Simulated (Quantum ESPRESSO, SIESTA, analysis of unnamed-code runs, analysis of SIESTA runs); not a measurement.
# ZrO2 (P2_1/c):Ta_Zr, a ladder of methods on one cell (SIESTA), part 3 of 3

Question: at which Fermi levels does Ta_Zr in ZrO2 (P2_1/c) change its charge, and how much of the answer depends on the k-points? The model is a cell of 96 host atoms with 1 Zr taken out and 1 Ta put in.

SIESTA 5.4.2; SIESTA numerical-orbital DFT, PBEsol, DZP basis, PseudoDojo 0.4.1 potentials converted to PSML; charged supercells in a uniform background, point-charge correction with alignment at far sites.

So far. Step 2 (Band edges): The gap at this level is 3.29 eV. Step 3 (Relaxing each charge state): Against the host's sites the lattice moves most at charge +1 (0.11 Å); the smallest move among the states is 0.09 Å.

## Step 4: Corrections and levels

A charged cell interacts with its images and the background. The point-charge term, screened by the static dielectric constant, takes that out, and the potential far from the defect is aligned with the host's. Chemical potentials: O (O2 molecule), Ta (bcc) and Zr (hcp), run alike.

By state, in eV; the first energy still holds the atoms taken out or put in:

| charge | moment (μB) | energy over the host, electrons at the valence top | point-charge term | potential shift at far sites | its spread | correction |
| --- | --- | --- | --- | --- | --- | --- |
| −1 | 0 | -387.618 | 0.096 | 0.120 | 0.020 | -0.024 |
| 0 | 1 | -391.070 | 0.000 | - | - | 0.000 |
| +1 | 0 | -394.404 | 0.096 | 0.042 | 0.017 | 0.139 |

Potentials at atomic sites for charge −1, some of the atoms; distances and the model charge refer to the site on which the defect was built:

| atom | distance from that site (Å) | potential less the host's (eV) | point-charge model (eV) |
| --- | --- | --- | --- |
| O24 | 1.993 | -0.053 | 0.192 |
| Zr62 | 3.432 | 0.133 | 0.040 |
| O43 | 3.855 | 0.044 | 0.027 |
| O81 | 4.280 | 0.073 | -0.015 |
| O47 | 4.556 | -0.006 | -0.015 |
| O20 | 4.985 | 0.108 | -0.005 |
| O8 | 5.476 | 0.055 | -0.033 |
| Zr25 | 5.843 | 0.111 | -0.029 |
| O21 | 6.023 | 0.099 | -0.030 |
| O22 | 6.590 | 0.088 | -0.039 |
| O46 | 7.381 | 0.078 | -0.049 |

Over the charge states the far sites scatter by a standard deviation of up to 0.02 eV about the model once its mean shift is taken off, which is the uncertainty of the alignment.

Limit set by the element alone; other compounds of these elements are not counted. Chemical potentials from the elements' reference states: O 0.00 eV, Zr -10.75 eV, Ta 0.00 eV. Formation energy by charge state (O-rich; gap 3.29 eV):

| charge | at valence top (eV) | at conduction bottom (eV) | correction included (eV) |
| --- | --- | --- | --- |
| +1 | -10.94 | -7.66 | 0.14 |
| 0 | -7.75 | -7.75 | 0.00 |
| −1 | -4.32 | -7.61 | -0.02 |

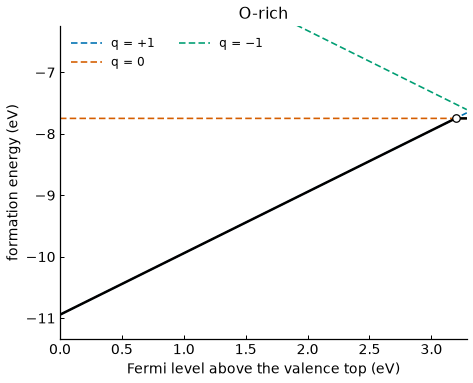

Formation energy against Fermi level; the thick line follows the lowest charge state and circles mark the transition levels.

Limit set by the element alone; other compounds of these elements are not counted. Chemical potentials from the elements' reference states: Zr 0.00 eV, O -5.38 eV, Ta 0.00 eV. Formation energy by charge state (Zr-rich; gap 3.29 eV):

| charge | at valence top (eV) | at conduction bottom (eV) | correction included (eV) |
| --- | --- | --- | --- |
| +1 | -0.19 | 3.09 | 0.14 |
| 0 | 3.00 | 3.00 | 0.00 |
| −1 | 6.43 | 3.15 | -0.02 |

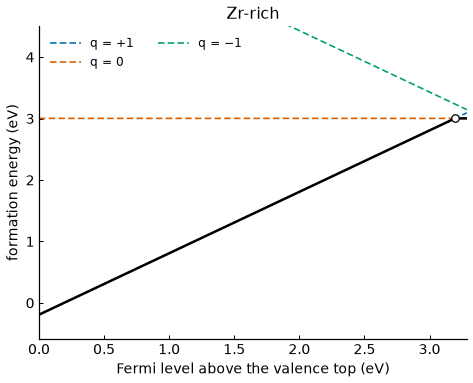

Formation energy against Fermi level; the thick line follows the lowest charge state and circles mark the transition levels.

So at this level: (+1/0) at 3.20 eV (3.33 without the correction) and (0/−1) at 3.43 eV (3.45 without the correction), in a gap of 3.29 eV. (0/−1) lies outside the gap, so the charge beyond is not the lowest at any Fermi level in the gap, within the error of the correction. Before or after the correction (+1/0) lies near a band edge or past it: the carrier may then sit in a band, where the correction doesn't apply, so this need not be the level of a bound state.

## Step 5: SIESTA, PBEsol, DZP, 2×2×2

The k-points change from one point at (¼, ¼, ¼) to 2×2×2 shifted by half a step on the same structures. A defect state disperses through its periodic images, and a carrier in a host band fills it differently at other k-points; both move the energies of the states that hold these electrons.

The input, defect.fdf:

```
SystemName                      Zr31TaO64
SystemLabel                     defect
NumberOfSpecies                 3
NumberOfAtoms                   96
%block ChemicalSpeciesLabel
  1   40 Zr
  2    8 O
  3   73 Ta
%endblock ChemicalSpeciesLabel
LatticeConstant                 1.0 Ang
%block LatticeVectors
    10.318322000    -0.000002000     0.001048000
    -0.000002000    10.502016000     0.000004000
    -1.748416000     0.000004000    10.455782000
%endblock LatticeVectors
AtomicCoordinatesFormat         Fractional
%block AtomicCoordinatesAndAtomicSpecies
     0.361134862     0.479490047     0.393857543  1
     0.360727827     0.270869245     0.144671711  1
[... 21 atom lines left out ...]
     0.473091630     0.424959132     0.585039789  2
[... 43 atom lines left out ...]
     0.718113942     0.386048021     0.735404571  2
[... 8 atom lines left out ...]
     0.542318536     0.574322053     0.423472520  2
[... 10 atom lines left out ...]
     0.637264825     0.523366071     0.604673955  3
[... 1 atom line left out ...]
     0.539372047     0.664784402     0.663874120  2
     0.771065192     0.625492809     0.513529205  2
[... 4 atom lines left out ...]
     0.962210336     0.923596916     0.582978099  2
%endblock AtomicCoordinatesAndAtomicSpecies
%block kgrid.MonkhorstPack
    2   0   0  0.50
    0   2   0  0.50
    0   0   2  0.50
%endblock kgrid.MonkhorstPack
XC.Functional                   GGA
XC.Authors                      PBEsol
PAO.BasisSize                   DZP
PAO.EnergyShift                 0.005 Ry
Mesh.Cutoff                     300 Ry
NetCharge                       1.0
OccupationFunction              FD
ElectronicTemperature           0.01 eV
MaxSCFIterations                150
SCF.MustConverge                true
SCF.Mixer.Method                Pulay
SCF.Mixer.Weight                0.2
SCF.Mixer.History               10
SCF.DM.Tolerance                1.0e-4
SCF.H.Tolerance                 1.0e-3 eV
WriteForces                     true
Charge.Mulliken                 end
Diag.ParallelOverK              true
SaveRho                         true
SaveElectrostaticPotential      true
Charge.Hirshfeld                end
Charge.Voronoi                  end
```

The run is started by

```
OMP_NUM_THREADS=1 mpirun -n 4 siesta defect.fdf > defect.out
```

The log of the run:

```text
Version         : 5.4.2

                           ***********************
                           *  WELCOME TO SIESTA  *
                           ***********************

[...]
reinit: Reading from file defect.fdf

reinit: -----------------------------------------------------------------------
reinit: System Name: Zr31TaO64
reinit: -----------------------------------------------------------------------
reinit: System Label: defect
reinit: -----------------------------------------------------------------------

initatom: Reading input for the pseudopotentials and atomic orbitals ----------
Species number:   1 Atomic number:   40 Label: Zr
Species number:   2 Atomic number:    8 Label: O
Species number:   3 Atomic number:   73 Label: Ta

[... pseudopotential checks and orbital generation ...]

prinput: Basis input

PAO.BasisType split

%block ChemicalSpeciesLabel
    1   40 Zr                      # Species index, atomic number, species label
    2    8 O                       # Species index, atomic number, species label
    3   73 Ta                      # Species index, atomic number, species label
%endblock ChemicalSpeciesLabel

%block PAO.Basis                 # Define Basis set
# WARNING: This information might be incomplete!
Zr                    5                    # Species label, number of l-shells
 n=4   0   1                         # n, l, Nzeta
   3.360
   1.000
 n=5   0   2                         # n, l, Nzeta
   8.496      6.198
   1.000      1.000
 n=4   1   1                         # n, l, Nzeta
   3.882
[...]
6.844      4.603
[...]
O                     2                    # Species label, number of l-shells
[...]
2   -0.014320    0.005782   -0.004876
     3    0.010889   -0.005946   -0.008325
[...]
95   -0.018411   -0.017204    0.016785
    96    0.002628    0.008032    0.006465
   Tot    0.014247    0.025428   -0.002240
   Max    0.035950
   Res    0.010287    sqrt( Sum f_i^2 / 3N )
   Max    0.035950    constrained
[...]
Stress tensor Voigt[x,y,z,yz,xz,xy] (kbar):        4.82        5.53        4.48        0.01       -0.70       -1.32
(Free)E + p*V (eV/cell)   -73314.8759
Target enthalpy (eV/cell)   -73311.3810
[...]
siesta: Final energy (eV):
siesta:  Band Struct. =  -17142.345737
siesta:       Kinetic =   31830.262612
siesta:       Hartree =   13206.013747
siesta:         Exch. =  -14783.244651
siesta:         Corr. =   -1213.501670
siesta:   Exch.-corr. =  -15996.746321
siesta:  Ion-electron =  -60006.776797
siesta:       Ion-ion =  -42344.134288
siesta:         Total =  -73311.381047
siesta:         Fermi =      -6.009392
[...]
siesta: Stress tensor (static) (eV/Ang**3):
siesta:     0.003005   -0.000825   -0.000437
siesta:    -0.000825    0.003452    0.000005
siesta:    -0.000437    0.000005    0.002796
[...]
siesta: Cell volume =       1133.041059 Ang**3
[...]
siesta: Pressure (static):
siesta:                Solid            Molecule  Units
siesta:          -0.00003359         -0.00003194  Ry/Bohr**3
siesta:          -0.00308449         -0.00293303  eV/Ang**3
siesta:          -4.94190542         -4.69922605  kBar
[...]
mulliken: Qtot =      768.000

Mulliken Atomic Populations:
Atom #   charge [q] valence [e]  Species
     1     1.539100   10.460900  Zr
     2     1.539151   10.460849  Zr
     3     1.539784   10.460216  Zr
[...]
5    -0.701437    6.701437  O
     6    -0.701177    6.701177  O
     7    -0.810172    6.810172  O
[...]
86     1.541628   10.458372  Zr
    87     1.539866   10.460134  Zr
    88     1.694260   11.305740  Ta
[...]
95    -0.704505    6.704505  O
    96    -0.700947    6.700947  O
 Total     1.000000

[...]
Job completed
```

On the kept structures the largest force at this level is 0.17 eV/Å, so they are not at rest here, and a relaxation would lower the states by unlike amounts.

By state, in eV; the first energy still holds the atoms taken out or put in:

| charge | moment (μB) | energy over the host, electrons at the valence top | point-charge term | potential shift at far sites | its spread | correction |
| --- | --- | --- | --- | --- | --- | --- |
| −1 | 0 | -387.637 | 0.096 | 0.122 | 0.019 | -0.025 |
| 0 | 1 | -391.080 | 0.000 | - | - | 0.000 |
| +1 | 0 | -394.404 | 0.096 | 0.042 | 0.017 | 0.139 |

Against the first level the gap goes from 3.29 to 3.29 eV, and the level that moves most, (+1/0), from 3.20 to 3.18 eV. Both gaps come from the dense mesh of the unit cell, so this step does not test the gap.

## Step 6: Side by side

Gap and levels in eV, each above its own valence top:

| level of method | gap | (+1/0) | (0/−1) | runs |
| --- | --- | --- | --- | --- |
| SIESTA, PBEsol, DZP, k = ¼ | 3.29 | 3.20 | 3.43 | relaxations |
| SIESTA, PBEsol, DZP, 2×2×2 | 3.29 | 3.18 | 3.42 | single points |

Values below zero or above the gap of their row lie outside the gap.

Formation energies in eV with the Fermi level at the valence top and the elements as references, each run at its own level:

| level of method | +1 | 0 | −1 |
| --- | --- | --- | --- |
| SIESTA, PBEsol, DZP, k = ¼ | -0.19 | 3.00 | 6.43 |
| SIESTA, PBEsol, DZP, 2×2×2 | -0.19 | 2.99 | 6.41 |

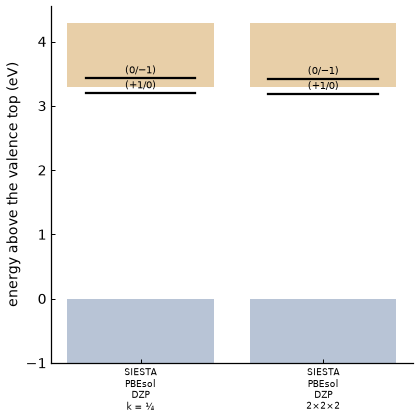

Transition levels between the valence band (below) and the conduction band (above), by level of method.

## Step 7: What came out

```
gap of the host (SIESTA, PBEsol)              : 3.29 eV
level (plus 1/0), SIESTA, PBEsol, DZP, k = ¼  : 3.20 eV above the valence top, near a band edge before or after the correction
level (0/minus 1), SIESTA, PBEsol, DZP, k = ¼ : 3.43 eV above the valence top, near a band edge before or after the correction
level (plus 1/0), SIESTA, PBEsol, DZP, 2×2×2  : 3.18 eV above the valence top, near a band edge before or after the correction
level (0/minus 1), SIESTA, PBEsol, DZP, 2×2×2 : 3.42 eV above the valence top, near a band edge before or after the correction
```

At the level trusted most (SIESTA, PBEsol, DZP, 2×2×2) the charge changes at 3.18 eV (+1/0) above the valence top, in a gap of 3.29 eV. Without the point-charge correction (+1/0) would lie near a band edge or past it, so the depth rests on a correction that holds for a bound carrier alone. At charge 0, 74 % of the majority spin on the atoms lies within 4 Å of the centre, against 29 % for an even spread over the atoms of the kind that holds most of it, so that carrier is bound. (+1/0) lies within 0.15 eV of a band edge, so whether the charge beyond is stable at all is within the error of the correction. (+1/0) and (0/−1) reach a band edge before or after the correction; the carrier may then sit in a band, where the point-charge correction doesn't apply and the value depends on how these k-points fill the band, which is not corrected here. The formation energy turns negative for some Fermi levels (Zr-rich), which would push the Fermi level away from there. Only the charges −1, 0 and +1 were placed; others may be stable too. Compounds of Ta with the host's elements are not counted; they lower the chemical potential of the dopant and raise these formation energies. What this leaves open: PBEsol makes the gap too small and tends to spread out bound carriers; where a gas molecule sets a chemical potential or the host's formation energy, its binding is uncorrected; spin–orbit coupling, which can matter with heavy atoms, is left out.

[Logs are printed without paths, hosts, clocks, repeated set-up lines and the standing remarks that a program may print on its own settings, such as how far it seeks lower states.]

[Hosts, paths, dates, database ids (printed as entryN), source tags and the programs' standing remarks are cut or masked in the printed files.]

[For some hosts the program warned that the k-mesh of the response run may be too coarse for force constants and the static dielectric constant; such warnings are not shown here.]

[Charge tables in the logs are Mulliken or Hirshfeld populations, whose sizes and signs can differ; where basis functions stand at a vacancy, SIESTA counts their charge against the missing atom's valence.]

[In relaxation paths of CP2K, step 0 can be the structure after the first move, since the trajectory file begins there, and the last row can be the final structure solved once more.]

[This study's Quantum ESPRESSO runs used version 7.5.]
